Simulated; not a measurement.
## V_K (site 2) (−1) in a 60-atom cell of K3YF6 (P2_1/c)

One charge state (−1) of a vacancy in K3YF6 (P2_1/c), run in a cell of 60 host atoms with 1 K taken out.

Main program and level: unnamed code; plane-wave PAW DFT, PBEsol; relaxation and single points of a defect supercell at fixed charge in a uniform background.

## (1) The structure

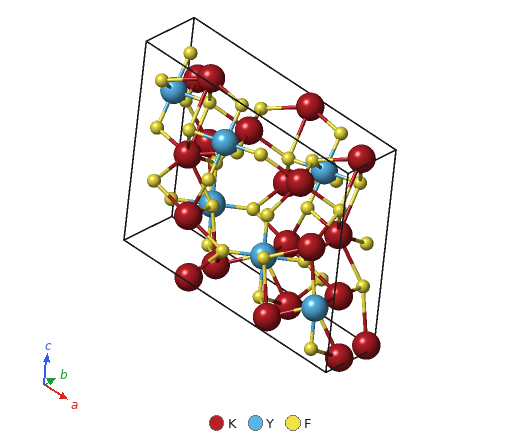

The cell as given, slightly off an axis (potassium red, yttrium blue, fluorine yellow). Some periodic images of atoms are drawn too.

The cell holds 59 atoms: 17 K, 6 Y and 36 F. Its edges and angles: a = 14.166 Å, b = 9.071 Å, c = 10.839 Å, α = 67.1°, β = 120.0°, γ = 106.3°. It derives from K3YF6 (space group P2_1/c). Nearest the centre at fractional (0.425, 0.128, 0.742): F34 at 2.62 Å, F54 at 2.64 Å, F37 at 2.64 Å, F31 at 2.67 Å, F40 at 2.83 Å, F58 at 3.01 Å, F49 at 3.11 Å, F43 at 3.47 Å. The cell carries charge −1.

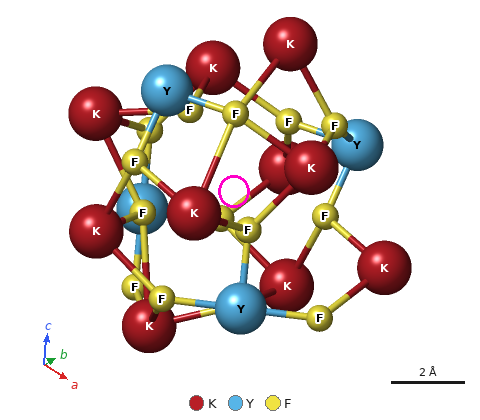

The atoms within 5 Å of the centre. A ring marks the centre wherever it is empty.

As a file:

```xyz
59
Lattice="12.5641 6.5432 -0.0336 -6.2821 6.5432 0.0168 -6.0781 0.0000 8.9747" Properties=species:S:1:pos:R:3 pbc="T T T"
K    -9.1487    6.8906    6.8140
K    -2.8666    6.8906    6.7972
K     3.4154    6.8906    6.7804
K    -6.2504    3.6190    6.6648
K     0.0316   10.1622    6.6480
K    -3.2114    6.1959    2.1775
K     3.0706    6.1959    2.1607
K     9.3527    6.1959    2.1439
K     0.1724    2.9243    2.3099
K     0.1724    9.4675    2.3099
K     6.4544    9.4675    2.2931
K    -6.1801    6.5432    4.4957
K     0.1020    6.5432    4.4789
K     6.3841    6.5432    4.4621
K    -3.1410    3.2716    0.0084
K     3.1410    3.2716   -0.0084
K     3.1410    9.8149   -0.0084
Y    -3.0390    3.2716    4.4873
Y     3.2430    3.2716    4.4705
Y     3.2430    9.8149    4.4705
Y     0.0000    0.0000    0.0000
Y     0.0000    6.5432    0.0000
Y     6.2821    6.5432   -0.0168
F    -0.7092    0.4224    2.0048
F    -0.7092    6.9657    2.0048
F     5.5728    6.9657    1.9880
F    -2.3298    3.6941    2.4825
F     3.9522    3.6941    2.4658
F     3.9522   10.2373    2.4658
F    -5.3688    6.1208    6.9699
F     0.9132    6.1208    6.9531
F     0.9132   12.6641    6.9531
F    -3.7482    2.8492    6.4921
F    -3.7482    9.3924    6.4921
F     2.5338    9.3924    6.4753
F    -7.1741    1.7454    8.2812
F    -7.1741    8.2887    8.2812
F    -0.8920    8.2887    8.2644
F    -8.2251    5.0171    5.1976
F    -1.9430    5.0171    5.1808
F     4.3390    5.0171    5.1640
F     1.0960    4.7978    0.6935
F     7.3781    4.7978    0.6767
F     7.3781   11.3411    0.6767
F    -4.1350    8.0694    3.7938
F     2.1470    8.0694    3.7771
F     8.4291    8.0694    3.7603
F    -4.7985    4.4427    4.0430
F     1.4836    4.4427    4.0262
F     1.4836   10.9860    4.0262
F     1.7594    1.1711    0.4443
F     1.7594    7.7143    0.4443
F     8.0415    7.7143    0.4275
F    -1.2796    2.1005    4.9317
F    -1.2796    8.6438    4.9317
F     5.0025    8.6438    4.9149
F    -7.8375    5.3722    8.5303
F    -1.5554    5.3722    8.5135
F    -1.5554   11.9154    8.5135
```

Known beforehand: the electronic dielectric constant, (2.04, 2.03, 2.02), and the static one, principal values (6.99, 8.32, 23.13), computed on the host (DFPT, PBEsol).

The cell's shortest repeat is 9.1 Å.

## (2) Relaxation, PBEsol

Each atom starts 0.05 Å or so off its site in a random direction. Forces are taken at one point at (¼, ¼, ¼). The cell holds 1 electron more than the neutral one, with a uniform background that keeps it neutral on the whole.

qm1.relax/input.yaml reads:

```yaml
crystal:
  lattice:
    - [12.56411558, 6.54324948, -0.03358046]
    - [-6.28205779, 6.54324948, 0.01679023]
    - [-6.07805911, 0.0, 8.9746594]
  atoms:
    - { symbol: K, position: [0.11001549, 0.94307041, 0.75789409] }
    - { symbol: K, position: [0.44334882, 0.60973708, 0.75789409] }
    - { symbol: K, position: [0.77668215, 0.27640374, 0.75789409] }
    - { symbol: K, position: [0.09204178, 0.46104412, 0.74210591] }
    - { symbol: K, position: [0.42537511, 0.12771078, 0.74210591] }
    - { symbol: K, position: [0.75870844, 0.79437745, 0.74210591] }
    - { symbol: K, position: [0.22331785, 0.72359626, 0.24210591] }
    - { symbol: K, position: [0.55665118, 0.39026292, 0.24210591] }
    - { symbol: K, position: [0.88998451, 0.05692959, 0.24210591] }
    - { symbol: K, position: [0.24129156, 0.20562255, 0.25789409] }
    - { symbol: K, position: [0.57462489, 0.87228922, 0.25789409] }
    - { symbol: K, position: [0.90795822, 0.53895588, 0.25789409] }
    - { symbol: K, position: [0.16666667, 0.83333333, 0.5] }
    - { symbol: K, position: [0.5, 0.5, 0.5] }
    - { symbol: K, position: [0.83333333, 0.16666667, 0.5] }
    - { symbol: K, position: [0.0, 0.5, 0.0] }
    - { symbol: K, position: [0.33333333, 0.16666667, 0.0] }
    - { symbol: K, position: [0.66666667, 0.83333333, 0.0] }
    - { symbol: "Y", position: [0.16666667, 0.33333333, 0.5] }
    - { symbol: "Y", position: [0.5, 0.0, 0.5] }
    - { symbol: "Y", position: [0.83333333, 0.66666667, 0.5] }
    - { symbol: "Y", position: [0.0, 0.0, 0.0] }
    - { symbol: "Y", position: [0.33333333, 0.66666667, 0.0] }
    - { symbol: "Y", position: [0.66666667, 0.33333333, 0.0] }
    - { symbol: F, position: [0.05599395, 0.00856767, 0.22357624] }
    - { symbol: F, position: [0.38932728, 0.67523434, 0.22357624] }
    - { symbol: F, position: [0.72266062, 0.341901, 0.22357624] }
    - { symbol: F, position: [0.1537138, 0.41084782, 0.27642376] }
    - { symbol: F, position: [0.48704713, 0.07751449, 0.27642376] }
    - { symbol: F, position: [0.82038046, 0.74418116, 0.27642376] }
    - { symbol: F, position: [0.27733938, 0.658099, 0.77642376] }
    - { symbol: F, position: [0.61067272, 0.32476566, 0.77642376] }
    - { symbol: F, position: [0.94400605, 0.99143233, 0.77642376] }
    - { symbol: F, position: [0.17961954, 0.25581884, 0.72357624] }
    - { symbol: F, position: [0.51295287, 0.92248551, 0.72357624] }
    - { symbol: F, position: [0.8462862, 0.58915218, 0.72357624] }
    - { symbol: F, position: [0.00569219, 0.26106281, 0.92226155] }
    - { symbol: F, position: [0.33902552, 0.92772948, 0.92226155] }
    - { symbol: F, position: [0.67235886, 0.59439615, 0.92226155] }
    - { symbol: F, position: [0.00547781, 0.76127719, 0.57773845] }
    - { symbol: F, position: [0.33881114, 0.42794386, 0.57773845] }
    - { symbol: F, position: [0.67214448, 0.09461053, 0.57773845] }
    - { symbol: F, position: [0.32764114, 0.40560385, 0.07773845] }
    - { symbol: F, position: [0.66097447, 0.07227052, 0.07773845] }
    - { symbol: F, position: [0.99430781, 0.73893719, 0.07773845] }
    - { symbol: F, position: [0.32785552, 0.90538947, 0.42226155] }
    - { symbol: F, position: [0.66118886, 0.57205614, 0.42226155] }
    - { symbol: F, position: [0.99452219, 0.23872281, 0.42226155] }
    - { symbol: F, position: [0.11680305, 0.56217338, 0.44987684] }
    - { symbol: F, position: [0.45013638, 0.22884005, 0.44987684] }
    - { symbol: F, position: [0.78346972, 0.89550672, 0.44987684] }
    - { symbol: F, position: [0.16918124, 0.00979519, 0.05012316] }
    - { symbol: F, position: [0.50251457, 0.67646186, 0.05012316] }
    - { symbol: F, position: [0.83584791, 0.34312853, 0.05012316] }
    - { symbol: F, position: [0.21653028, 0.10449328, 0.55012316] }
    - { symbol: F, position: [0.54986362, 0.77115995, 0.55012316] }
    - { symbol: F, position: [0.88319695, 0.43782662, 0.55012316] }
    - { symbol: F, position: [0.16415209, 0.65687147, 0.94987684] }
    - { symbol: F, position: [0.49748543, 0.32353814, 0.94987684] }
    - { symbol: F, position: [0.83081876, 0.99020481, 0.94987684] }
  supercell: [1, 1, 1]
  defects: [{ vacancy: 4 }]
total_charge: -1
basis:
  ecutwfc: 420
  xc_grid: 2
hamiltonian:
  xc: pbesol
kpoints:
  mp_grid: { grid: [1, 1, 1], shift: [0.25, 0.25, 0.25] }
scf:
  occupations: { method: fixed }
  max_iter: 80
output:
  forces: true
  charged_corrections:
    epsilon: [2.04, 2.03, 2.02]
    static_epsilon: [[8.87, 0.0, -5.17], [0.0, 8.32, 0.0], [-5.17, 0.0, 21.25]]
relax:
  f_tol: 0.02
  max_steps: 80
  random_displacement: { amplitude: 0.05, seed: 9682 }
checkpoint:
  write: "../qm1.relax.run"
  compress: false
  write_wavefunctions: true
  write_every: 100000
```

On the command line:

```
dft run input.yaml --threads 4 --pin off --max-ram 7536MiB --backend cpu --events-out ev --progress --plain --runs-dir out
```

Numbers of over 12 decimals in the logs are rounded to 6 here.

The program printed:

```text
[... repeated set-up lines and file paths are left out, and long positions are rounded to six places ...]
Engine: dft, x86_64-unknown-linux-gnu
Pseudopotentials: kind: paw
Pseudopotential: K, paw, valence charge 9, recommended cutoff 420 eV (normal), K.paw
Pseudopotential: Y, paw, valence charge 11, recommended cutoff 420 eV (normal), Y.paw
Pseudopotential: F, paw, valence charge 7, recommended cutoff 420 eV (normal), F.paw
Functional definition: PBEsol
  exchange = pbesol_x
  correlation = pbesol_c
Crystal: 59 atoms, lattice volume = 1104.709 Å³
Basis set: ecut = 420 eV, 21597 PW (Γ), exchange–correlation on 192×128×150 points (8 copies of the dense FFT grid, shifted against one another)
Bands: 295, of which v1, the nominal top of the filled ones, is band 236 counted from 1 (235 counted from 0)
Symmetry: 1 space group operations
k-points: 1
Non-local potential: K, projectors of the file, l = 0: 3, l = 1: 2, l = 2: 2
Non-local potential: Y, projectors of the file, l = 0: 3, l = 1: 2, l = 2: 2, l = 3: 1
Non-local potential: F, projectors of the file, l = 0: 2, l = 1: 2, l = 2: 1
PAW form: soft (Blöchl's): semilocal exchange-correlation on the pseudo side does not see the compensation charge
PAW frozen core: K, regenerated for the run's functional, and the local potential with it (the file was generated under x = pbe(κ = 0.804, μ = 0.219515), c = pbe(β = 0.066725))
PAW frozen core: Y, regenerated for the run's functional, and the local potential with it (the file was generated under x = pbe(κ = 0.804, μ = 0.219515), c = pbe(β = 0.066725))
PAW frozen core: F, regenerated for the run's functional, and the local potential with it (the file was generated under x = pbe(κ = 0.804, μ = 0.219515), c = pbe(β = 0.066725))
PAW one-centre angular grid: K, 110 points (default); XC on 64 Gauss nodes
PAW one-centre angular grid: Y, 590 points (default); XC on 64 Gauss nodes
PAW one-centre angular grid: F, 110 points (default); XC on 64 Gauss nodes
Initial density: superposition of atomic densities (neutral atoms scaled as one to the charged cell's electrons: chi_scale 0, normalization atom), corrected by the library's trained network
Initial wavefunctions: pseudopotential atomic-orbital guess
Functional: x = pbesol(κ = 0.804, μ = 0.123457), c = pbesol(β = 0.046)
SCF iter   1: F=—  HF=-77450.291791 eV  |F-HF|=—  |Δ(HF+E_count)|=         —  Δρ=1.57e-2  dr2=1.72e0  ethr=1.77e-3  ⟨swp⟩=5.0  Hψ=845  notcnv=0  defer=57
preconditioner: auto → Resta (q_TF=auto, 2.368 Å⁻¹)  ε∞=2.9  [insulator: Δε(μ)=5.928 eV  Ē_g=16.575 eV  n_scr=250 (ndim 8)  ℏωp=23.1 eV  f_vac=0.191  ε∞_Penn≈2.9]
SCF iter   2: F=—  HF=-77449.833222 eV  |F-HF|=—  |Δ(HF+E_count)|=   4.59e-1  Δρ=3.95e-3  dr2=1.03e-1  ethr=3.65e-4  ⟨swp⟩=2.0  Hψ=513  notcnv=0  defer=57
SCF iter   3: F=—  HF=-77449.810218 eV  |F-HF|=—  |Δ(HF+E_count)|=   2.30e-2  Δρ=1.07e-3  dr2=1.42e-2  ethr=2.18e-5  ⟨swp⟩=2.0  Hψ=352  notcnv=0  defer=57
SCF iter   4: F=—  HF=-77449.810476 eV  |F-HF|=—  |Δ(HF+E_count)|=   2.58e-4  Δρ=2.88e-4  dr2=9.42e-4  ethr=3.00e-6  ⟨swp⟩=2.0  Hψ=480  notcnv=0  defer=57
SCF iter   5: F=—  HF=-77449.810711 eV  |F-HF|=—  |Δ(HF+E_count)|=   2.35e-4  Δρ=2.56e-4  dr2=4.60e-4  ethr=2.00e-7  ⟨swp⟩=2.0  Hψ=510  notcnv=0  defer=57
SCF iter   6: F=—  HF=-77449.810682 eV  |F-HF|=—  |Δ(HF+E_count)|=   2.88e-5  Δρ=3.58e-5  dr2=1.37e-5  ethr=9.75e-8  ⟨swp⟩=2.0  Hψ=445  notcnv=0  defer=57
SCF iter   7: F=-77449.810718 eV  HF=-77449.810716 eV  |F-HF|=1.82e-6  |Δ(HF+E_count)|=   3.39e-5  Δρ=1.20e-5  dr2=1.52e-6  ethr=2.12e-9  ⟨swp⟩=3.0  Hψ=765  notcnv=0
SCF 1 converged in 7 iterations: F = -77449.810718 eV  dr2 = 1.52e-6
  greatest PAW one-centre occupation: 0.993 electrons in one spin orbital (limit 2), on the Y atom at site 19 (counted from 0), in its partial waves of l = 0
relax step   1: F+E_penalty+E_count = -77449.81071760 eV  Δ(F+E_penalty+E_count) = +0.000e0 eV  max|allowed force component| = 2.122e0 eV/Å  Δτ_max = 0.0000 Å  (7 SCF iters, dr2 threshold 1.00e-5 eV, accepted)
[... the SCF cycles and remarks between the steps are left out from here to the last step ...]
relax step   2: F+E_penalty+E_count = -77450.86664750 eV  Δ(F+E_penalty+E_count) = -1.056e0 eV  max|allowed force component| = 4.072e-1 eV/Å  Δτ_max = 0.1948 Å  (7 SCF iters, dr2 threshold 1.00e-4 eV, accepted)
relax step   3: F+E_penalty+E_count = -77451.04043386 eV  Δ(F+E_penalty+E_count) = -1.738e-1 eV  max|allowed force component| = 1.304e-1 eV/Å  Δτ_max = 0.2000 Å  (7 SCF iters, dr2 threshold 1.04e-5 eV, accepted)
relax step   4: F+E_penalty+E_count = -77451.05869630 eV  Δ(F+E_penalty+E_count) = -1.826e-2 eV  max|allowed force component| = 3.640e-2 eV/Å  Δτ_max = 0.1045 Å  (8 SCF iters, dr2 threshold 1.06e-6 eV, accepted)
relax step   5: F+E_penalty+E_count = -77451.06006463 eV  Δ(F+E_penalty+E_count) = -1.368e-3 eV  max|allowed force component| = 2.992e-2 eV/Å  Δτ_max = 0.0299 Å  (7 SCF iters, accepted)
SCF iter   1: F=—  HF=-77451.062558 eV  |F-HF|=—  |Δ(HF+E_count)|=         —  Δρ=8.13e-4  dr2=4.32e-3  ethr=8.13e-6  ⟨swp⟩=5.0  Hψ=634  notcnv=0  defer=57
SCF iter   2: F=—  HF=-77451.061210 eV  |F-HF|=—  |Δ(HF+E_count)|=   1.35e-3  Δρ=3.54e-4  dr2=6.99e-4  ethr=9.14e-7  ⟨swp⟩=2.0  Hψ=472  notcnv=0  defer=57
SCF iter   3: F=—  HF=-77451.061050 eV  |F-HF|=—  |Δ(HF+E_count)|=   1.60e-4  Δρ=6.79e-5  dr2=2.30e-5  ethr=1.48e-7  ⟨swp⟩=3.0  Hψ=437  notcnv=0  defer=55
SCF iter   4: F=—  HF=-77451.060553 eV  |F-HF|=—  |Δ(HF+E_count)|=   4.97e-4  Δρ=3.77e-5  dr2=9.91e-6  ethr=4.88e-9  ⟨swp⟩=2.0  Hψ=464  notcnv=0  defer=55
SCF iter   5: F=—  HF=-77451.060551 eV  |F-HF|=—  |Δ(HF+E_count)|=   1.72e-6  Δρ=7.23e-6  dr2=6.61e-7  ethr=2.10e-9  ⟨swp⟩=2.0  Hψ=452  notcnv=0  defer=55
SCF iter   6: F=-77451.060552 eV  HF=-77451.060552 eV  |F-HF|=4.79e-8  |Δ(HF+E_count)|=   3.02e-7  Δρ=1.87e-6  dr2=4.16e-8  ethr=2.12e-11  ⟨swp⟩=4.0  Hψ=856  notcnv=0
SCF 6 converged in 6 iterations: F = -77451.060552 eV  dr2 = 4.16e-8
relax step   6: F+E_penalty+E_count = -77451.06055165 eV  Δ(F+E_penalty+E_count) = -4.870e-4 eV  max|allowed force component| = 2.339e-3 eV/Å  Δτ_max = 0.0145 Å  (6 SCF iters, accepted)
NSCF: frozen V_eff on 1 k-points
the band table was solved once a step of the walk had ended and its energy, with any forces and stress, was formed, with the checks that follow a solve (1264 applications of the Hamiltonian). They found nothing against the state; [...]
SCF converged after 6 iterations
Free energy (F): -77451.060552 eV
Harris-Foulkes:  -77451.060552 eV  (|F-HF|=4.79e-8)
Internal energy: -77451.060552 eV  (E = F + TS)
E sigma→0 (E₀):  -77451.060552 eV
Fermi energy:    0.747602 eV
--- Per-component energies (eV) ---
  E_band       = -4059.066427
  E_kinetic    = 13606.588559
  E_local      = -38423.877616  (includes V_loc(G=0)·N_el)
  E_nonlocal   = 3191.736521
  E_hartree    = 14213.151310
  E_xc         = -6164.035659
  E_vxc        = -7665.331923  (∫ρ·V_xc dr)
  E_paw        = -36561.447171  (= ΣΔE_a)
  E_vpaw       = -3194.559552  (= ΣTr[D̂ρ^β])
  E_aug_tail   = 0.073072  (compensation charges beyond the density's cutoff)
  E_ewald      = -27317.504186
  E_core_change = 4.254619  (= ΣΔE_core)
  E_smearing   = -0.000000  (= −TS)
  E_closure    = 0.000000  (closes the sum)
  E_deformation_potential = -11.953583  (in the stress; not in F)
  Σ components = -77451.060552   (vs F -77451.060552, Δ=0.00e0)
--- Forces (eV/Å), atoms counted from 1 ---
  atom   1  K     -0.00015730    -0.00003672     0.00021086
  atom   2  K      0.00042679     0.00058449    -0.00005440
  [... 10 atoms left out ...]
  atom  13  K      0.00130992     0.00061916    -0.00016571
  [... 9 atoms left out ...]
  atom  23  Y      0.00073213    -0.00010905     0.00006629
  [... 7 atoms left out ...]
  atom  31  F     -0.00009805    -0.00008996    -0.00025221
  [... 2 atoms left out ...]
  atom  34  F      0.00134297     0.00091088    -0.00182852
  [... 2 atoms left out ...]
  atom  37  F      0.00034116    -0.00028048     0.00027775
  [... 2 atoms left out ...]
  atom  40  F      0.00045589     0.00034008     0.00028584
  [... 2 atoms left out ...]
  atom  43  F     -0.00000388    -0.00046737    -0.00072697
  [... 5 atoms left out ...]
  atom  49  F     -0.00086993     0.00019394    -0.00001447
  [... 4 atoms left out ...]
  atom  54  F     -0.00020538    -0.00032528     0.00052358
  [... 3 atoms left out ...]
  atom  58  F     -0.00125069    -0.00054344    -0.00126942
  [... 1 atom left out ...]
  max |Σ_I F_I| component: 1.75e-5 eV/Å
--- Charged-cell corrections in eV (Makov–Payne, q = -1.000 e, ε = [[8.870, 0.000, -5.170], [0.000, 8.320, 0.000], [-5.170, 0.000, 21.250]]) ---
  F (periodic)     = -77451.060552  (uncorrected; the corrections below are reported, never added to it)
  E_corr1          = +0.161852  (monopole, q²α_M/2ε̄L, of the cell on which ε is isotropic)
  F Makov-Payne    = -77450.898699  (F + E_corr1; no measured alignment; for a localised charge, not one spread in a band: unchecked)
  no potential alignment in this run, which stands beside a crystal: run the host's input off dft write-host-input, and read the two finished runs by dft place-levels (neither reads a slab, a wire or a sheet, whose cell leaves a vacuum)
--- Band table (eV) ---
  k-point 0: bands = ["-37.0817", "-37.0652", "-36.9710", "-36.9648", [... 287 left out ...] "11.5531", "11.6065", "11.6431", "11.6669"]
--- Relaxed structure (6 steps of the walk, 6 accepted, 0 SCFs on fresh bases) ---
  F+E_penalty+E_count = -77451.06055165 eV   max|allowed force component| = 2.339e-3 eV/Å
  atoms:
    - { symbol: K, position: [0.113497, 0.943387, 0.754823] }
    - { symbol: K, position: [0.442854, 0.609833, 0.760505] }
    [... 10 atoms left out ...]
    - { symbol: K, position: [0.496286, 0.485189, 0.507916] }
    [... 9 atoms left out ...]
    - { symbol: Y, position: [0.667271, 0.330078, 0.005053] }
    [... 7 atoms left out ...]
    - { symbol: F, position: [0.621578, 0.344525, 0.780547] }
    [... 2 atoms left out ...]
    - { symbol: F, position: [0.535407, 0.898418, 0.723703] }
    [... 2 atoms left out ...]
    - { symbol: F, position: [0.323925, 0.911835, 0.937668] }
    [... 2 atoms left out ...]
    - { symbol: F, position: [0.324964, 0.478097, 0.546207] }
    [... 2 atoms left out ...]
    - { symbol: F, position: [0.668460, 0.070638, 0.091032] }
    [... 5 atoms left out ...]
    - { symbol: F, position: [0.456385, 0.237654, 0.426165] }
    [... 4 atoms left out ...]
    - { symbol: F, position: [0.199292, 0.108509, 0.532901] }
    [... 3 atoms left out ...]
    - { symbol: F, position: [0.506343, 0.346278, 0.970201] }
    [... 1 atom left out ...]
```

It took 41 s on 4 threads of Intel Xeon 6975P-C (Granite Rapids), shared host; peak memory 2.1 GiB; 2.4 min of CPU time.

Step by step:

```csv
step,energy less that of the first step (eV),largest force component (eV/Å)
1,0.0000,2.1222
2,-1.0559,0.4072
3,-1.2297,0.1304
4,-1.2480,0.0364
5,-1.2493,0.0299
6,-1.2498,0.0023
```

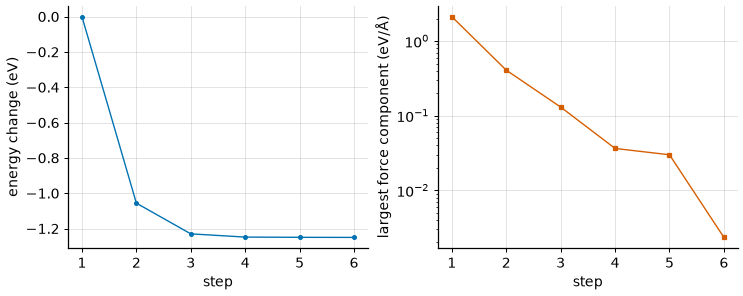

Energy and largest force along the relaxation.

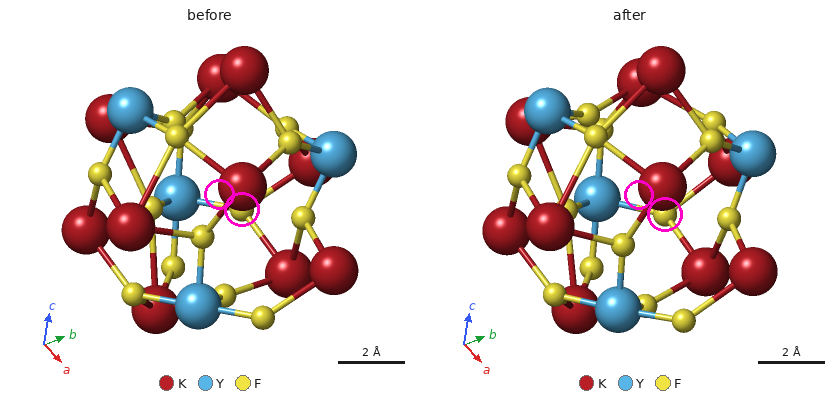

Before and after: the atoms that start within 5 Å of the centre. F40, which moves most, is ringed if it is among them. A ring with no atom in it marks the empty centre.

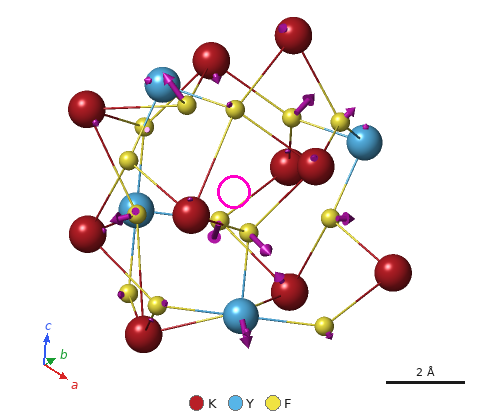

Displacements in the relaxation from the typed sites near the centre, exaggerated, the mean shift taken out; the longest in the cell stands for 0.47 Å. A ring marks the centre wherever it is empty.

The atoms that moved most (Å, from the sites as typed, ahead of the random displacement, the mean shift of all atoms taken out):

```csv
atom,dx,dy,dz,length
F40,-0.300,0.237,-0.278,0.473
F34,0.430,-0.011,0.003,0.430
F58,-0.158,0.206,0.186,0.319
F37,-0.187,-0.203,0.142,0.310
F49,0.164,0.098,-0.210,0.284
F55,0.144,0.071,-0.233,0.283
F38,0.090,0.099,0.180,0.224
F54,-0.140,-0.087,-0.151,0.223
```

The largest force component ends at 0.0023 eV/Å, within the tolerance of 0.02 eV/Å. The energy fell by 1.25 eV, counted from the randomly displaced start.

The atoms nearest to the centre after the run:

```csv
atom,distance (Å)
F54,2.859
F31,2.859
F37,2.935
F34,3.042
F40,3.301
F58,3.327
F49,3.392
K13,3.502
```

[end of part 1 of 2]

[Logs are printed without paths, hosts, clocks, repeated set-up lines and the standing remarks that a program may print on its own settings, such as how far it seeks lower states.]

[Hosts, paths, dates, database ids (printed as entryN), source tags and the programs' standing remarks are cut or masked in the printed files.]

[A defect's name tells the site on which it was built; relaxed atoms can leave that site.]

[For some hosts the program warned that the k-mesh of the response run may be too coarse for force constants and the static dielectric constant; such warnings are not shown here.]
